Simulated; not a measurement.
**Single-point calculation of ZnSi2N2**

The run: single-point calculation of ZnSi2N2 (P-3m1, 5 atoms in the cell). Method and program: DFT, PBE, plane waves, PAW, no spin polarisation.

The structure was made by a generator, so it may or may not be a known phase.

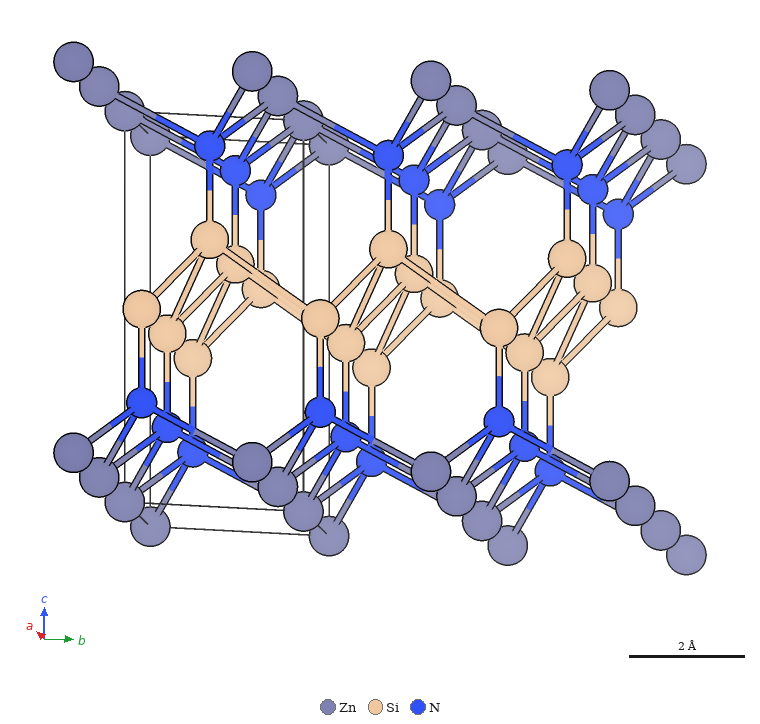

**Figure 1.** The structure as given in the input (ball-and-stick view of the cell of the calculation, repeated 3 × 3 × 1, seen at an oblique angle).

Input:
```yaml
crystal:
  lattice:
    - [3.3619150616, 0.0, 0.0]
    - [-1.6809575308, 2.9115038487, 0.0]
    - [0.0, 0.0, 6.8570595064]
  atoms:
    - { symbol: Zn, position: [0.0, 0.0, 0.0] }
    - { symbol: Si, position: [0.3333333333, 0.6666666667, 0.6032489569] }
    - { symbol: Si, position: [0.6666666667, 0.3333333333, 0.3967510431] }
    - { symbol: "N", position: [0.3333333333, 0.6666666667, 0.8430985741] }
    - { symbol: "N", position: [0.6666666667, 0.3333333333, 0.1569014259] }
basis:
  ecutwfc: 420
kpoints:
  mp_grid: { grid: [6, 6, 3] }
hamiltonian:
  xc: pbe
scf:
  occupations: { method: gaussian, width: 0.1 }
output:
  forces: true
  eigenvalues: true
  stress: true
```

Launch command:
```bash
dft run input.yaml --threads 1 --pin off --max-ram 2560MiB --backend cpu --events-out ev --progress --plain --runs-dir out
```

Log:
```
Engine: dft, x86_64-unknown-linux-gnu
Pseudopotentials: kind: paw
Pseudopotential: Zn, paw, valence charge 12, recommended cutoff 420 eV (normal), Zn.paw
Pseudopotential: Si, paw, valence charge 4, recommended cutoff 420 eV (normal), Si.paw
Pseudopotential: N, paw, valence charge 5, recommended cutoff 420 eV (normal), N.paw
Functional definition: PBE
  parameter kappa = 0.804
  parameter beta = 0.06672455060314922
  exchange = pbe_x(kappa = kappa, mu = beta*pi^2/3)
  correlation = pbe_c(beta = beta)
Crystal: 5 atoms, lattice volume = 67.118 Å³
Basis set: ecut = 420 eV, 1331 PW (Γ), exchange–correlation on 48×48×96 points (8 copies of the dense FFT grid, shifted against one another)
Bands: 20, of which v1, the nominal top of the filled ones, is band 15 counted from 1 (14 counted from 0)
Symmetry: 12 space group operations
Space group: P-3m1 (ITA 164), of the structure as read, at distance tolerance 4.1e-5 Å
k-points: 17 of 108
Non-local potential: Zn, projectors of the file, l = 0: 2, l = 1: 2, l = 2: 3, l = 3: 1
Non-local potential: Si, projectors of the file, l = 0: 2, l = 1: 2, l = 2: 2
Non-local potential: N, projectors of the file, l = 0: 2, l = 1: 2, l = 2: 1
PAW form: soft (Blöchl's): semilocal exchange-correlation on the pseudo side does not see the compensation charge
PAW one-centre angular grid: Zn, 590 points (default); XC on 64 Gauss nodes
PAW one-centre angular grid: Si, 110 points (default); XC on 64 Gauss nodes
PAW one-centre angular grid: N, 110 points (default); XC on 64 Gauss nodes
Initial density: superposition of atomic densities (neutral atoms: chi_scale 0, normalization atom), corrected by the library's trained network
Initial wavefunctions: pseudopotential atomic-orbital guess
Functional: x = pbe(κ = 0.804, μ = 0.2195149727645171), c = pbe(β = 0.06672455060314922)
SCF iter   1: F=—  HF=-5356.988886 eV  |F-HF|=—  |Δ(HF+E_count)|=         —  Δρ=9.81e-3  dr2=2.54e-1  ethr=1.77e-3  ⟨swp⟩=5.6  Hψ=1874  notcnv=0
preconditioner: auto → Resta (q_TF=auto, 2.386 Å⁻¹)  ε∞=7.4  [insulator: Δε(μ)=0.247 eV  Ē_g=9.785 eV  σ=0.100 eV  W_gap=0.84  n_scr=22 (ndim 8)  ℏωp=24.8 eV  f_vac=0.000  D(μ)=1.37/eV (n_scr^D=4)  ε∞_Penn≈7.4]
SCF iter   2: F=—  HF=-5356.966128 eV  |F-HF|=—  |Δ(HF+E_count)|=   2.28e-2  Δρ=3.13e-3  dr2=3.50e-2  ethr=8.48e-4  ⟨swp⟩=1.1  Hψ=479  notcnv=0
SCF iter   3: F=—  HF=-5356.962135 eV  |F-HF|=—  |Δ(HF+E_count)|=   3.99e-3  Δρ=1.31e-3  dr2=1.37e-3  ethr=1.17e-4  ⟨swp⟩=2.0  Hψ=516  notcnv=0
SCF iter   4: F=—  HF=-5356.961719 eV  |F-HF|=—  |Δ(HF+E_count)|=   4.16e-4  Δρ=4.22e-4  dr2=1.16e-4  ethr=4.58e-6  ⟨swp⟩=2.1  Hψ=512  notcnv=0
SCF iter   5: F=—  HF=-5356.961733 eV  |F-HF|=—  |Δ(HF+E_count)|=   1.35e-5  Δρ=1.20e-4  dr2=1.23e-5  ethr=3.86e-7  ⟨swp⟩=2.4  Hψ=550  notcnv=0
SCF iter   6: F=—  HF=-5356.961829 eV  |F-HF|=—  |Δ(HF+E_count)|=   9.64e-5  Δρ=2.91e-5  dr2=6.49e-7  ethr=4.11e-8  ⟨swp⟩=2.5  Hψ=582  notcnv=0
SCF iter   7: F=-5356.961830 eV  HF=-5356.961830 eV  |F-HF|=3.41e-8  |Δ(HF+E_count)|=   3.97e-7  Δρ=9.35e-6  dr2=5.40e-8  ethr=3.33e-10  ⟨swp⟩=8.4  Hψ=1781  notcnv=0
SCF 1 converged in 7 iterations: F = -5356.961830 eV  dr2 = 5.40e-8
  greatest PAW one-centre occupation: 0.986 electrons in one spin orbital (limit 2), on the Zn atom at site 0 (counted from 0), in its partial waves of l = 2
```

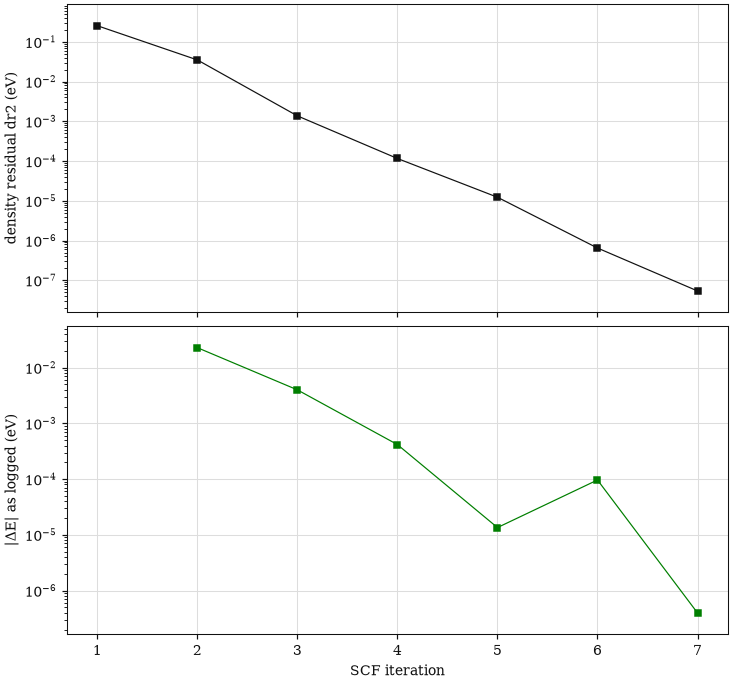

**Figure 2.** Convergence of the self-consistent field: density residual dr2 and size of the energy change against the SCF iteration. The residual falls at every step.

```
SCF converged after 7 iterations
Free energy (F): -5356.961830 eV
Harris-Foulkes:  -5356.961830 eV  (|F-HF|=3.41e-8)
Internal energy: -5356.953738 eV  (E = F + TS)
E sigma→0 (E₀):  -5356.957784 eV
Entropy (-TS):   -0.008092 eV (-1.618 meV/atom)
Fermi energy:    7.089519 eV
--- Per-component energies (eV) ---
  E_band       = 49.175736
  E_kinetic    = 469.243430
  E_local      = -2867.602137  (includes V_loc(G=0)·N_el)
  E_nonlocal   = 761.969193
  E_hartree    = 1212.781465
  E_xc         = -365.831760
  E_vxc        = -295.687755  (∫ρ·V_xc dr)
  E_paw        = -3110.231477  (= ΣΔE_a)
  E_vpaw       = -444.303874  (= ΣTr[D̂ρ^β])
  E_aug_tail   = -0.000105  (compensation charges beyond the density's cutoff)
  E_ewald      = -1457.282347
  E_smearing   = -0.008092  (= −TS)
  E_closure    = 0.000000  (closes the sum)
  Σ components = -5356.961830   (vs F -5356.961830, Δ=0.00e0)
--- Forces (eV/Å), atoms counted from 1 ---
  atom   1  Zn    -0.00000000     0.00000000     0.00000000
  atom   2  Si     0.00000000    -0.00000000     0.08707187
  atom   3  Si     0.00000000     0.00000000    -0.08707187
  atom   4  N      0.00000000     0.00000000    -0.05768198
  atom   5  N      0.00000000    -0.00000000     0.05768198
  max |Σ_I F_I| component: 3.70e-17 eV/Å
--- Stress (GPa, compression-positive) ---
        0.592162       0.000000       0.000000
        0.000000       0.592162      -0.000000
        0.000000      -0.000000      -0.433732
  P = ⅓ Tr σ = 0.2502 GPa (2.502 kbar)
--- Band table (eV; the first three rows and the last of 17) ---
  k-point 0: bands = ["-8.0526", "-6.9359", "-3.6793", "1.3018", "1.5703", "1.5703", "2.0903", "2.0903", "3.0833", "3.4030", "6.4714", "6.4714", "6.7604", "6.7604", "8.7382", "9.9977", "9.9977", "11.7752", "12.8757", "12.8757"]
  k-point 1: bands = ["-7.8730", "-7.2586", "-3.2765", "0.5789", "1.5713", "1.5713", "2.0902", "2.0902", "2.5944", "4.9094", "6.3352", "6.3352", "6.9339", "6.9339", "7.7924", "9.9329", "9.9329", "12.3896", "12.8356", "12.8356"]
  k-point 2: bands = ["-7.8207", "-6.8430", "-3.2732", "1.3883", "1.4510", "1.6288", "2.0334", "2.0803", "2.9026", "3.7959", "5.0851", "5.9185", "6.1215", "6.8880", "7.7413", "9.1109", "9.3162", "11.8874", "12.6355", "14.4302"]
  k-point 16: bands = ["-6.6725", "-6.6725", "0.2810", "0.2810", "1.6939", "1.6939", "1.8843", "2.0510", "2.0510", "2.3534", "3.1472", "3.9364", "3.9364", "5.8927", "5.9110", "5.9110", "11.1369", "12.2154", "12.2154", "14.5016"]
```

Key numbers:

```json
{"quantity": "outcome", "value": "converged"}
{"quantity": "space group (tolerance 0.01 Å)", "value": "P-3m1 (164)"}
{"quantity": "electrons treated", "value": "30"}
{"quantity": "free energy", "value": "−5356.9618 eV"}
{"quantity": "Fermi energy", "value": "7.090 eV"}
{"quantity": "gap on the k-point mesh", "value": "none (metallic)"}
{"quantity": "pressure", "value": "0.25 GPa"}
{"quantity": "largest force (length of the vector)", "value": "0.087 eV/Å"}
{"quantity": "hardware", "value": "1 thread of Intel Xeon @ 2.70GHz, 189 GiB of memory available, shared host"}
{"quantity": "wall time", "value": "1.7 s"}
{"quantity": "peak memory", "value": "0.35 GiB"}
```

Settings chosen away from the usual ones: kpoints.mp_grid.grid set to [6, 6, 3] (from [12, 12, 6]). These settings are looser than, or depart from, a standard set-up, so the numbers are not reference values for this system.
